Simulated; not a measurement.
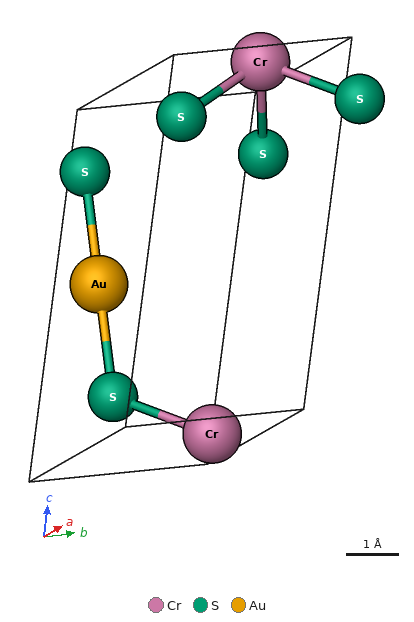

Figure 1. The structure (ball-and-stick view of the reduced cell, seen at an oblique angle). An atom can appear more than once, as a periodic image. Near neighbours in the periodic cell (some may lie outside the picture): Cr has 6 S at 2.37 to 2.38 Å; S has 1 Au at 2.30 Å and 3 Cr at 2.37 to 2.38 Å; Au has 2 S at 2.30 Å.

## Single-point calculation of CrAuS$_{2}$

System: CrAuS$_{2}$ (R-3m, 4 atoms in the cell).
Method: DFT, PBEsol, plane waves, PAW, spin-polarised.

The structure derives from an entry of the Crystallography Open Database.

**Input file**
```yaml
crystal:
  lattice:
    - [1.745690593981, 1.007874934324, 7.11715983986]
    - [-1.745690593981, 1.007874934324, 7.11715983986]
    - [-5.648873694134e-34, -2.015749868747, 7.117159839846]
  atoms:
    - { symbol: Cr, position: [0.3328945196547, 0.3328945196547, 0.3328945196547], spin: 3.0 }
    - { symbol: S, position: [0.9407344965882, 0.9407344965882, 0.9407344965882] }
    - { symbol: S, position: [0.725045144985, 0.725045144985, 0.725045144985] }
    - { symbol: Au, position: [0.832892505472, 0.832892505472, 0.832892505472] }
basis:
  ecutwfc: 420
  ecutrho_ratio: 4
kpoints:
  mp_grid: { grid: [8, 8, 8] }
hamiltonian:
  xc: pbesol
scf:
  occupations: { method: gaussian, width: 0.3 }
output:
  forces: true
  stress: true
magnetization:
  spin_polarized: true
```

Hardware: 4 threads of Arm Neoverse V1, 24 GiB of memory available, shared host.

Launched with:
```bash
dft run input.yaml --threads 4 --pin off --max-ram 8192MiB --backend cpu --events-out ev --progress --plain --runs-dir out
```

**What the program printed**
```
Warning: the atoms were moved onto the symmetric positions of the space group found under crystal.symmetry.tolerance 1.0e-5 (fractional; no operation is sought that the atoms, as they stand in a round, miss by more than twice it, and no atom is moved by as much as it), and the run uses the moved positions. Before a round's move an operation carried an atom to 1.22e-4 Å from where it should land, the largest such distance. Atom 0 (counting from 0) moved farthest, by 6.09e-5 Å; the longest move in fractions of the cell, of whichever atom, is 0.49 of the tolerance, in 1 round. To run the atoms as typed, lower crystal.symmetry.tolerance until the operations that they miss are no longer found, or set crystal.symmetry.detect: false (a key that needs symmetry detection or time reversal refuses this as the deck is read). The positions used, in the order of the run's atom list: position: [0.332891666674975, 0.332891666674975, 0.332891666674975]; position: [0.940736342476575, 0.940736342476575, 0.940736342476575]; position: [0.725046990873375, 0.725046990873375, 0.725046990873375]; position: [0.8328916666749749, 0.8328916666749749, 0.8328916666749749]; The lattice was moved too: crystal.lattice keeps the space group found at crystal.symmetry.tolerance 1.0e-5 only nearly: the operation that it misses by the most changes a squared length by the fraction 4.68e-13. The run uses the lattice that is a stretch of the typed one, with no rotation, onto the one that keeps every operation to a double's rounding (on a very oblique basis the stretch itself rounds by more); the deck's lattice vector that moved farthest moved by 2.95e-13 Å. To run the lattice as typed, set crystal.symmetry.detect: false, as for the atoms. crystal.lattice made exact, in Å and degrees: [[1.745690593981235, 1.007874934323888, 7.117159839860004], [-1.745690593981235, 1.007874934323888, 7.117159839860004], [-5.648873694134761e-34, -2.0157498687467053, 7.117159839845994]]. Pasted over the deck's crystal.lattice, beside positions in fractional coordinates, it runs the same cell (given as lengths and angles, that cell in the form's own orientation, a rigid turn of the misfit's size from the one run here, for which a checkpoint.post_process_only pass over this run's state can be refused: where this run relaxes nothing, give such a pass this deck's own crystal.lattice, as typed; behind a relaxation, as crystal.lattice, the state's own cell, identity.cell in its checkpoint.json), and a matrix so pasted ends this notice, except on a very skew basis of the lattice, where the rounding of the pasted numbers themselves can read as a misfit: the cell is then moved again, and that move is told again. The lattice as run is in this notice's lattice.as_run_ang field (Run.prep()["deck_notices"] in Python, the deck_notice line of an events file, deck_notices of dft run --dry-run=json, or deck_notices in record.json in the deck's checkpoint.write directory).
basis.fft_grid_basis auto: the FFT boxes are laid along the combinations [[1, 0, -1], [0, 1, -1], [0, 0, 1]] of the cell's own vectors, 3.491, 3.491 and 7.397 Å long. The dense box has 24×24×50 points. Along the cell's own vectors, as sized, it would have 50×50×50, 4.34 times as many. Of the 12 symmetry operations that the crystal satisfies within crystal.symmetry.tolerance (time reversal apart; of a slab, those that keep its plane) the dense box along the cell's own vectors carries 12, and the one as laid loses 8 of those. basis.fft_grid_basis: typed keeps the cell's own vectors: state it where this run's energies or levels are differenced outside the engine with another run's, or held beside a run that keeps those vectors.
Engine: dft, aarch64-unknown-linux-gnu
Pseudopotentials: kind: paw
Pseudopotential: Cr, paw, valence charge 14, recommended cutoff 420 eV (normal), Cr.paw
Pseudopotential: S, paw, valence charge 6, recommended cutoff 420 eV (normal), S.paw
Pseudopotential: Au, paw, valence charge 19, recommended cutoff 420 eV (normal), Au.paw
Functional definition: PBEsol
  exchange = pbesol_x
  correlation = pbesol_c
Crystal: 4 atoms, lattice volume = 75.133 Å³
Basis set: ecut = 420 eV, 1463 PW (Γ), FFT grids on a1−a3, a2−a3, a3, exchange–correlation on 48×48×100 points (8 copies of the dense FFT grid, shifted against one another)
Bands: 29, of which v1, the nominal top of the filled ones, is band 23 counted from 1 (22 counted from 0)
Symmetry: 12 space group operations
Space group: R-3m (ITA 166), of the structure as read, at distance tolerance 4.2e-5 Å
Magnetic group: BNS 166.97 (UNI 1327), of the structure as read, at distance tolerance 4.2e-5 Å
k-points: 65 of 512
Non-local potential: Cr, projectors of the file, l = 0: 3, l = 1: 2, l = 2: 3, l = 3: 1
Non-local potential: S, projectors of the file, l = 0: 2, l = 1: 2, l = 2: 2
Non-local potential: Au, projectors of the file, l = 0: 3, l = 1: 2, l = 2: 2, l = 3: 1
PAW form: soft (Blöchl's): semilocal exchange-correlation on the pseudo side does not see the compensation charge
PAW frozen core: Cr, regenerated for the run's functional, and the local potential with it (the file was generated under x = pbe(κ = 0.804, μ = 0.2195149727645171), c = pbe(β = 0.06672455060314922))
PAW frozen core: S, regenerated for the run's functional, and the local potential with it (the file was generated under x = pbe(κ = 0.804, μ = 0.2195149727645171), c = pbe(β = 0.06672455060314922))
PAW frozen core: Au, regenerated for the run's functional, and the local potential with it (the file was generated under x = pbe(κ = 0.804, μ = 0.2195149727645171), c = pbe(β = 0.06672455060314922))
PAW one-centre angular grid: Cr, 590 points (default); XC on 64 Gauss nodes
PAW one-centre angular grid: S, 110 points (default); XC on 64 Gauss nodes
PAW one-centre angular grid: Au, 590 points (default); XC on 64 Gauss nodes
Initial density: superposition of atomic densities (chi_scale 0.1, normalization cell, long waves kept (reshape's long-wave potential 0.31 eV rms))
Starting moments: Σ|m| = 3 μB on 1 of 4 sites
Initial wavefunctions: pseudopotential atomic-orbital guess
Functional: x = pbesol(κ = 0.804, μ = 0.12345679012345678), c = pbesol(β = 0.046)
SCF iter   1: F=—  HF=-18135.290312 eV  |F-HF|=—  |Δ(HF+E_count)|=         —  Δρ=1.06e-1 (↑9.45e-2 ↓1.06e-1)  dr2=9.24e1  dr2_m=9.33e-1  M=1.405 μB ∫|m|=1.823 μB  β_m=0.30  ethr=3.10e-3  ⟨swp⟩=5.0  Hψ=15400  notcnv=0
Mixer restart at iter 1: flushing history
preconditioner: auto → Kerker (q_TF=auto, 2.505 Å⁻¹)  [metal: Δε(μ)=0.013 eV  Ē_g=7.778 eV  σ=0.300 eV  W_gap=0.02  n_scr=22 (ndim 8)  ℏωp=23.1 eV  f_vac=0.000  D(μ)=4.42/eV (n_scr^D=42)]
spin=Collinear: Kerker preconditioning applied to the charge; magnetization (m = ρ↑ − ρ↓) channel mixes plain (no charge-response kernel on spin).
SCF iter   2: F=—  HF=-18129.578648 eV  |F-HF|=—  |Δ(HF+E_count)|=    5.71e0  Δρ=3.21e-2 (↑2.93e-2 ↓3.21e-2)  dr2=9.72e0  dr2_m=9.76e-2  M=2.579 μB ∫|m|=2.757 μB  β_m=0.33  ethr=3.10e-3  ⟨swp⟩=3.0  Hψ=8816  notcnv=0  defer=29
SCF iter   3: F=—  HF=-18128.662954 eV  |F-HF|=—  |Δ(HF+E_count)|=   9.16e-1  Δρ=2.47e-2 (↑1.93e-2 ↓2.47e-2)  dr2=3.60e0  dr2_m=1.73e-1  M=2.885 μB ∫|m|=3.042 μB  β_m=0.52  ethr=3.10e-3  ⟨swp⟩=2.1  Hψ=6286  notcnv=0  defer=74
SCF iter   4: F=—  HF=-18128.134266 eV  |F-HF|=—  |Δ(HF+E_count)|=   5.29e-1  Δρ=8.38e-3 (↑6.19e-3 ↓8.38e-3)  dr2=6.02e-1  dr2_m=4.08e-3  M=2.975 μB ∫|m|=3.170 μB  β_m=0.53  ethr=3.10e-3  ⟨swp⟩=2.2  Hψ=6019  notcnv=0  defer=75
SCF iter   5: F=—  HF=-18128.058823 eV  |F-HF|=—  |Δ(HF+E_count)|=   7.54e-2  Δρ=3.92e-3 (↑3.92e-3 ↓3.71e-3)  dr2=1.10e-1  dr2_m=2.64e-3  M=2.980 μB ∫|m|=3.207 μB  β_m=0.77  ethr=1.34e-3  ⟨swp⟩=2.0  Hψ=5529  notcnv=0  defer=82
SCF iter   6: F=—  HF=-18128.040497 eV  |F-HF|=—  |Δ(HF+E_count)|=   1.83e-2  Δρ=1.96e-3 (↑1.78e-3 ↓1.96e-3)  dr2=2.05e-2  dr2_m=1.25e-4  M=2.976 μB ∫|m|=3.205 μB  β_m=0.75  ethr=2.45e-4  ⟨swp⟩=2.3  Hψ=4966  notcnv=0  defer=106
SCF iter   7: F=—  HF=-18128.038872 eV  |F-HF|=—  |Δ(HF+E_count)|=   1.63e-3  Δρ=1.42e-3 (↑1.04e-3 ↓1.42e-3)  dr2=8.90e-3  dr2_m=6.77e-5  M=2.976 μB ∫|m|=3.204 μB  β_m=0.87  ethr=4.56e-5  ⟨swp⟩=1.0  Hψ=3826  notcnv=0  defer=110
SCF iter   8: F=—  HF=-18128.038595 eV  |F-HF|=—  |Δ(HF+E_count)|=   2.76e-4  Δρ=6.00e-4 (↑3.93e-4 ↓6.00e-4)  dr2=1.61e-3  dr2_m=8.19e-5  M=2.975 μB ∫|m|=3.201 μB  β_m=0.94  ethr=1.98e-5  ⟨swp⟩=1.5  Hψ=4076  notcnv=0  defer=112
SCF iter   9: F=—  HF=-18128.038356 eV  |F-HF|=—  |Δ(HF+E_count)|=   2.39e-4  Δρ=2.44e-4 (↑2.40e-4 ↓2.44e-4)  dr2=2.47e-4  dr2_m=2.12e-5  M=2.975 μB ∫|m|=3.199 μB  β_m=0.97  ethr=3.58e-6  ⟨swp⟩=1.1  Hψ=4280  notcnv=0  defer=110
SCF iter  10: F=—  HF=-18128.038302 eV  |F-HF|=—  |Δ(HF+E_count)|=   5.43e-5  Δρ=5.91e-5 (↑5.35e-5 ↓5.91e-5)  dr2=1.59e-5  dr2_m=1.08e-7  M=2.974 μB ∫|m|=3.199 μB  β_m=0.98  ethr=5.50e-7  ⟨swp⟩=2.1  Hψ=4853  notcnv=0  defer=112
SCF iter  11: F=—  HF=-18128.038348 eV  |F-HF|=—  |Δ(HF+E_count)|=   4.66e-5  Δρ=3.03e-5 (↑3.03e-5 ↓1.93e-5)  dr2=2.40e-6  dr2_m=2.90e-8  M=2.974 μB ∫|m|=3.199 μB  β_m=0.99  ethr=3.53e-8  ⟨swp⟩=2.2  Hψ=4914  notcnv=0  defer=112
SCF iter  12: F=—  HF=-18128.038348 eV  |F-HF|=—  |Δ(HF+E_count)|=   6.42e-8  Δρ=1.73e-5 (↑1.73e-5 ↓7.74e-6)  dr2=5.00e-7  dr2_m=1.74e-8  M=2.974 μB ∫|m|=3.198 μB  β_m=0.88  ethr=5.33e-9  ⟨swp⟩=2.0  Hψ=6070  notcnv=0  defer=112
SCF iter  13: F=—  HF=-18128.038348 eV  |F-HF|=—  |Δ(HF+E_count)|=   4.28e-9  Δρ=3.52e-6 (↑3.52e-6 ↓2.13e-6)  dr2=2.95e-8  dr2_m=4.66e-10  M=2.974 μB ∫|m|=3.198 μB  β_m=0.94  ethr=1.11e-9  ⟨swp⟩=2.2  Hψ=5534  notcnv=0  defer=112
SCF iter  14: F=-18128.038348 eV  HF=-18128.038348 eV  |F-HF|=8.15e-9  |Δ(HF+E_count)|=   3.29e-9  Δρ=1.76e-6 (↑1.76e-6 ↓1.09e-6)  dr2=9.00e-9  dr2_m=9.36e-11  M=2.974 μB ∫|m|=3.198 μB  ethr=6.56e-11  ⟨swp⟩=2.0  Hψ=11053  notcnv=0
SCF 1 converged in 14 iterations: F = -18128.038348 eV  dr2 = 9.00e-9
  greatest PAW one-centre occupation: 1.001 electrons in one spin orbital (limit 2), on the Au atom at site 3 (counted from 0), in its partial waves of l = 0
```

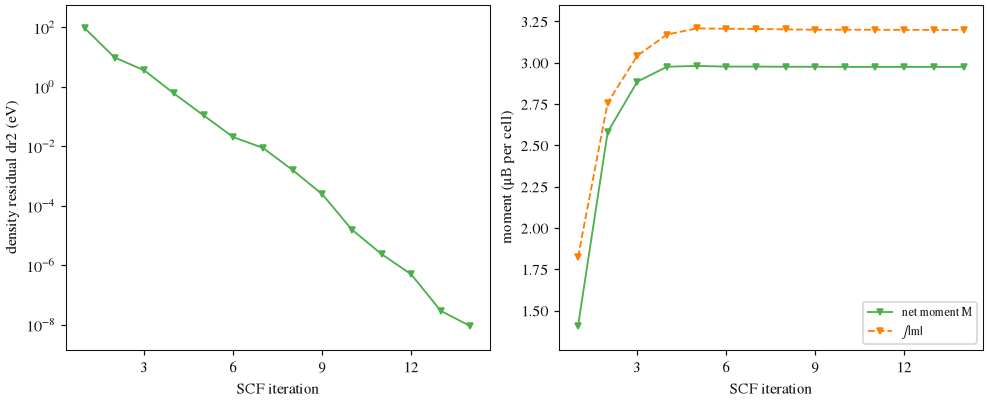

Figure 2. Convergence of the self-consistent field: density residual dr2 and magnetic moment against the SCF iteration. The residual falls at every step. The net moment goes from 1.4 to 3.0 μB per cell.

```
SCF converged after 14 iterations
Magnetization: 2.9744 μB (23.9872 up, 21.0128 down)
Absolute magnetization: 3.1996 μB (∫|ρ↑−ρ↓|, with the PAW one-centre terms)
Spin contamination: 0.0576 ħ² per cell (⟨S²⟩ above its minimum at these occupations)
Per-site moments (μB) at R_I (Å): [(2.5921214872948273, 0.9796874226050469), (-0.029337708590081137, 0.9498403970022422), (-0.029337708590082234, 0.9498403970022392), (0.003368273645770681, 0.9498403970022392)]
Free energy (F): -18128.038348 eV
Harris-Foulkes:  -18128.038348 eV  (|F-HF|=8.15e-9)
Internal energy: -18128.027223 eV  (E = F + TS)
E sigma→0 (E₀):  -18128.032786 eV
Entropy (-TS):   -0.011125 eV (-2.781 meV/atom)
Fermi energy:    10.466177 eV
--- Per-component energies (eV) ---
  E_band       = -618.748200
  E_kinetic    = 1161.306185
  E_local      = -4629.118272  (includes V_loc(G=0)·N_el)
  E_nonlocal   = 216.965200
  E_hartree    = 1936.300137
  E_xc         = -556.259771
  E_vxc        = -625.326034  (∫ρ·V_xc dr)
  E_paw        = -11903.412881  (= ΣΔE_a)
  E_vpaw       = -615.180457  (= ΣTr[D̂ρ^β])
  E_aug_tail   = 0.001732  (compensation charges beyond the density's cutoff)
  E_ewald      = -4354.402931
  E_core_change = 0.593377  (= ΣΔE_core)
  E_smearing   = -0.011125  (= −TS)
  E_closure    = 0.000000  (closes the sum)
  Σ components = -18128.038348   (vs F -18128.038348, Δ=0.00e0)
--- Forces (eV/Å), atoms counted from 1 ---
  atom   1  Cr     0.00000000     0.00000000    -0.00000000
  atom   2  S      0.00000000    -0.00000000     0.01183341
  atom   3  S      0.00000000     0.00000000    -0.01183341
  atom   4  Au     0.00000000     0.00000000    -0.00000000
  max |Σ_I F_I| component: 1.85e-17 eV/Å
--- Stress (GPa, compression-positive) ---
       -1.791405      -0.000000      -0.000000
       -0.000000      -1.791405       0.000000
       -0.000000       0.000000      -3.120704
  P = ⅓ Tr σ = -2.2345 GPa (-22.345 kbar)
```

**Results in brief**

```csv
quantity,value
outcome,converged
space group (tolerance 0.01 Å),R-3m (166)
electrons treated,45
free energy,−18128.0383 eV
Fermi energy,10.466 eV
net moment of the cell,2.97 μB
integrated absolute moment,3.20 μB
pressure,−2.23 GPa
largest force (length of the vector),0.012 eV/Å
wall time,6.9 s (CPU time 26 s)
peak memory,0.54 GiB
```

**Notes**

Settings chosen away from the usual ones: hamiltonian.xc = "pbesol", scf.occupations.method = "gaussian", scf.occupations.width = 0.3. These settings are looser than, or depart from, a standard set-up, so the numbers are not reference values for this system. The program warns: the structure was made exactly symmetric. Spin–orbit coupling is left out, which matters for Au.
